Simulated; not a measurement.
# SiNHS (triplet): from a generated start to a stationary point

Aim: relax a generated start of SiNHS (triplet) and see which bonds hold.

Program: an electronic-structure code, Gaussian basis. Level of theory: UKS PBE0/def2-TZVP. These are calculated values, not measurements.

## Step 1: The starting structure

4 atoms, charge 0, spin multiplicity 3.

Atoms are counted from 1 here; the program's logs count them from 0.

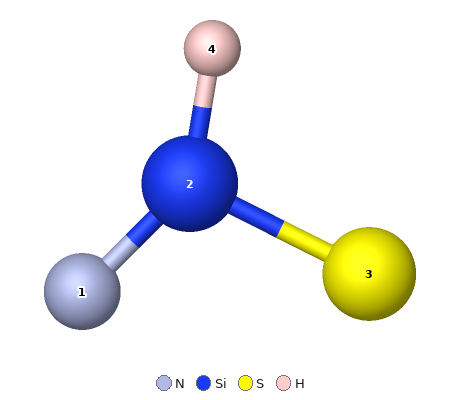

The starting geometry (nitrogen light blue, silicon blue, sulfur yellow, hydrogen pink); atoms are numbered from 1 in the order of the file.

The start was built by rule and, where that kept it together, relaxed with GFN2-xTB. Sticks and bond lists go by distance. 

## Step 2: Relaxation

in.yaml reads:

```yaml
crystal:
  periodic: [false, false, false]
  atoms:
    - {symbol: N, position_ang: [-1.743724, -0.499231, -0.009551]}
    - {symbol: Si, position_ang: [-0.583289, 0.613744, 0.006898]}
    - {symbol: S, position_ang: [1.282364, -0.383444, -0.002679]}
    - {symbol: H, position_ang: [-0.310752, 2.034242, 0.025744]}
basis:
  gaussian: {orbitals: def2-TZVP}
magnetization: {spin_polarized: true, initial_magnetization: 2}
hamiltonian: {xc: pbe0}
relax: {f_tol: 0.004, max_steps: 80}
```

Run with:

```console
dft run in.yaml --threads 1 --pin off --events-out ev --progress --plain --max-ram 2176MiB
```

Standard output:

```text
Functional definition: PBE0
  name "PBE0"
  cite "Adamo & Barone, J. Chem. Phys. 110, 6158 (1999) doi:10.1063/1.478522"
  cite "Perdew, Burke & Ernzerhof, Phys. Rev. Lett. 77, 3865 (1996) doi:10.1103/PhysRevLett.77.3865"
  parent pbe
  parameter a = 0.25
  parameter kappa = 0.804
  parameter beta = 0.06672455060314922
  exchange = (1 - a)*pbe_x(kappa = kappa, mu = beta*pi^2/3) + a*exact_x
  correlation = pbe_c(beta = beta)
738 factors; their error is unknown
mean field evaluation 1: about -20188.8540 eV, gradient 5.9e1 eV
mean field evaluation 2: about -20024.7085 eV, gradient 1.3e2 eV
mean field evaluation 4: about -20203.4855 eV, gradient 2.6e1 eV
mean field evaluation 8: about -20207.9901 eV, gradient 6.5e-1 eV
mean field evaluation 16: about -20208.0747 eV, gradient 7.7e-3 eV
mean field evaluation 32: about -20208.0747 eV, gradient 7.5e-6 eV
mean field -20208.07465837 eV, -742.6330461700 hartree, gradient 7.5e-6 eV, S^2 2.091755; 3 other end points of the search recorded, 0 dependent functions left out
the calculation of the forces begins
reference -20208.07468223 eV, -742.6330470469 hartree; 20, 18 occupied and 91, 93 virtual orbitals, 738 factors
relax step   1: F+E_penalty+E_count = -20208.07465837 eV  Δ(F+E_penalty+E_count) = +0.000e0 eV  max|allowed force component| = 4.237e0 eV/Å  Δτ_max = 0.0000 Å  (89 SCF iters, accepted)
these checks for a lower state are left out or cut short: starts, cluster_reference, orbital_swaps, neighbouring_geometries, increment
738 factors; their error is unknown
mean field -20208.41199078 eV, -742.6454429076 hartree, gradient 2.3e-5 eV, S^2 2.080181; 0 other end points of the search recorded, 0 dependent functions left out
the calculation of the forces begins
reference -20208.41201474 eV, -742.6454437880 hartree; 20, 18 occupied and 91, 93 virtual orbitals, 738 factors
relax step   2: F+E_penalty+E_count = -20208.41199078 eV  Δ(F+E_penalty+E_count) = -3.373e-1 eV  max|allowed force component| = 3.158e0 eV/Å  Δτ_max = 0.0997 Å  (70 SCF iters, accepted)
these checks for a lower state are left out or cut short: starts, cluster_reference, orbital_swaps, neighbouring_geometries, increment
738 factors; their error is unknown
mean field evaluation 64: about -20208.5048 eV, gradient 1.9e-5 eV
mean field -20208.50483279 eV, -742.6488547885 hartree, gradient 1.9e-5 eV, S^2 2.022517; 0 other end points of the search recorded, 0 dependent functions left out
the calculation of the forces begins
reference -20208.50485623 eV, -742.6488556500 hartree; 20, 18 occupied and 91, 93 virtual orbitals, 738 factors
relax step   3: F+E_penalty+E_count = -20208.50483279 eV  Δ(F+E_penalty+E_count) = -9.284e-2 eV  max|allowed force component| = 3.364e0 eV/Å  Δτ_max = 0.1971 Å  (52 SCF iters, accepted)
these checks for a lower state are left out or cut short: starts, cluster_reference, orbital_swaps, neighbouring_geometries, increment
738 factors; their error is unknown
mean field -20208.72429841 eV, -742.6569200014 hartree, gradient 2.4e-5 eV, S^2 2.039571; 0 other end points of the search recorded, 0 dependent functions left out
the calculation of the forces begins
reference -20208.72432204 eV, -742.6569208698 hartree; 20, 18 occupied and 91, 93 virtual orbitals, 738 factors
relax step   4: F+E_penalty+E_count = -20208.72429841 eV  Δ(F+E_penalty+E_count) = -2.195e-1 eV  max|allowed force component| = 3.982e-1 eV/Å  Δτ_max = 0.0906 Å  (45 SCF iters, accepted)
these checks for a lower state are left out or cut short: starts, cluster_reference, orbital_swaps, neighbouring_geometries, increment
738 factors; their error is unknown
mean field -20208.74103003 eV, -742.6575348768 hartree, gradient 2.4e-5 eV, S^2 2.039425; 0 other end points of the search recorded, 0 dependent functions left out
the calculation of the forces begins
reference -20208.74105361 eV, -742.6575357436 hartree; 20, 18 occupied and 91, 93 virtual orbitals, 738 factors
relax step   5: F+E_penalty+E_count = -20208.74103003 eV  Δ(F+E_penalty+E_count) = -1.673e-2 eV  max|allowed force component| = 1.888e-1 eV/Å  Δτ_max = 0.0464 Å  (45 SCF iters, accepted)
these checks for a lower state are left out or cut short: starts, cluster_reference, orbital_swaps, neighbouring_geometries, increment
738 factors; their error is unknown
mean field -20208.74310248 eV, -742.6576110382 hartree, gradient 1.7e-5 eV, S^2 2.037579; 0 other end points of the search recorded, 0 dependent functions left out
the calculation of the forces begins
reference -20208.74312603 eV, -742.6576119036 hartree; 20, 18 occupied and 91, 93 virtual orbitals, 738 factors
relax step   6: F+E_penalty+E_count = -20208.74310248 eV  Δ(F+E_penalty+E_count) = -2.072e-3 eV  max|allowed force component| = 1.120e-1 eV/Å  Δτ_max = 0.0186 Å  (48 SCF iters, accepted)
these checks for a lower state are left out or cut short: starts, cluster_reference, orbital_swaps, neighbouring_geometries, increment
738 factors; their error is unknown
mean field evaluation 96: about -20208.7435 eV, gradient 2.2e-5 eV
mean field -20208.74351215 eV, -742.6576260930 hartree, gradient 2.2e-5 eV, S^2 2.037427; 0 other end points of the search recorded, 0 dependent functions left out
the calculation of the forces begins
reference -20208.74353569 eV, -742.6576269583 hartree; 20, 18 occupied and 91, 93 virtual orbitals, 738 factors
relax step   7: F+E_penalty+E_count = -20208.74351215 eV  Δ(F+E_penalty+E_count) = -4.097e-4 eV  max|allowed force component| = 9.378e-3 eV/Å  Δτ_max = 0.0078 Å  (45 SCF iters, accepted)
these checks for a lower state are left out or cut short: starts, cluster_reference, orbital_swaps, neighbouring_geometries, increment
738 factors; their error is unknown
mean field -20208.74351766 eV, -742.6576262958 hartree, gradient 4.3e-5 eV, S^2 2.037447; 0 other end points of the search recorded, 0 dependent functions left out
the calculation of the forces begins
reference -20208.74354121 eV, -742.6576271610 hartree; 20, 18 occupied and 91, 93 virtual orbitals, 738 factors
relax step   8: F+E_penalty+E_count = -20208.74351766 eV  Δ(F+E_penalty+E_count) = -5.517e-6 eV  max|allowed force component| = 5.854e-4 eV/Å  Δτ_max = 0.0010 Å  (32 SCF iters, accepted)
738 factors; their error is unknown
mean field evaluation 128: about -20208.7435 eV, gradient 1.4e-4 eV
mean field -20208.74351766 eV, -742.6576262958 hartree, gradient 4.3e-5 eV, S^2 2.037447; 2 other end points of the search recorded, 0 dependent functions left out
the calculation of the forces begins
reference -20208.74354121 eV, -742.6576271610 hartree; 20, 18 occupied and 91, 93 virtual orbitals, 738 factors
Total energy: -20208.74354121 eV, -742.6576271610 hartree
Atom 0 at    -1.863228    -0.316708    -0.007404 Å, force    -0.000074     0.000030     0.000000 eV/Å
Atom 1 at    -0.328580     0.522473     0.006171 Å, force     0.000291     0.000585     0.000008 eV/Å
Atom 2 at     1.372537    -0.431079    -0.003135 Å, force     0.000007    -0.000188    -0.000002 eV/Å
Atom 3 at    -0.536130     1.990625     0.024780 Å, force    -0.000224    -0.000428    -0.000006 eV/Å
Dipole moment:    -0.090827     0.402298     0.005039 e Å
```

Wall time 34 s (1 thread of Intel Xeon Platinum 8488C, shared host); peak memory 0.35 GiB.

Along the way:

| step | energy from step 1 (eV) | largest force component (eV/Å) |
| --- | --- | --- |
| 1 | 0.0000 | 4.2366 |
| 2 | -0.3373 | 3.1576 |
| 3 | -0.4302 | 3.3643 |
| 4 | -0.6496 | 0.3982 |
| 5 | -0.6664 | 0.1888 |
| 6 | -0.6684 | 0.1120 |
| 7 | -0.6689 | 0.0094 |
| 8 | -0.6689 | 0.0006 |

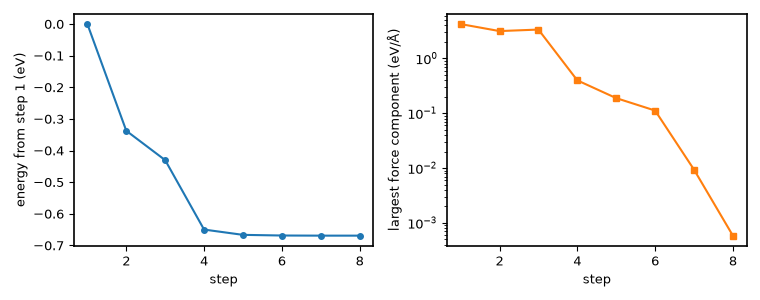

Energy and force, step by step.

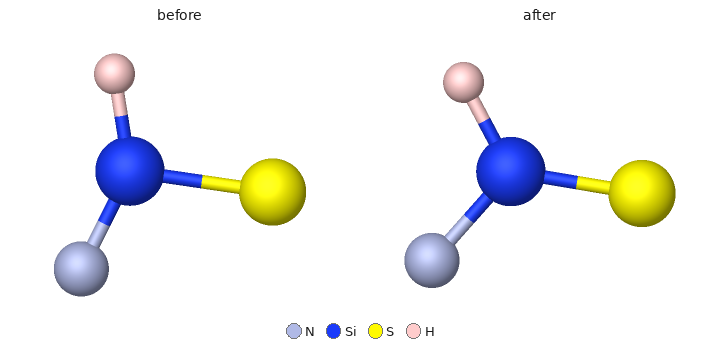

The geometry before (left) and after (right).

Distances of close pairs at the start and the end, largest changes first:

| bond | before (Å) | after (Å) | change (Å) |
| --- | --- | --- | --- |
| Si2–S3 | 2.115 | 1.950 | -0.165 |
| N1–Si2 | 1.608 | 1.749 | +0.141 |
| Si2–H4 | 1.447 | 1.483 | +0.036 |

Mulliken charges at the end point, from the report:

| atom | value (e) |
| --- | --- |
| N1 | -0.20 |
| Si2 | 0.43 |
| S3 | -0.26 |
| H4 | 0.03 |

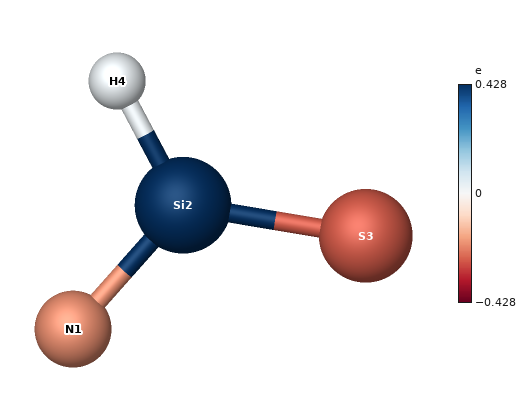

Mulliken charges at the end point, from the report, as colours on the atoms.

At the end: Bond lengths: N1–Si2 1.749 Å, Si2–S3 1.950 Å, Si2–H4 1.483 Å. Angles: N1–Si2–S3 122.1°, N1–Si2–H4 110.6°, S3–Si2–H4 127.3°.

## Step 3: What came out

```
                  quantity           value
                     steps               8
             energy gained        0.669 eV
shift from the start (rms)         0.214 Å
              total energy  -20208.7435 eV
             dipole moment          1.98 D
                      ⟨S²⟩           2.037
```

**Reading.** The bonds of the start are those of the end. Si2–S3 went from 2.115 to 1.950 Å. No vibrations were run, so this is a stationary point, not a proven minimum, and this spin need not be the ground state's.
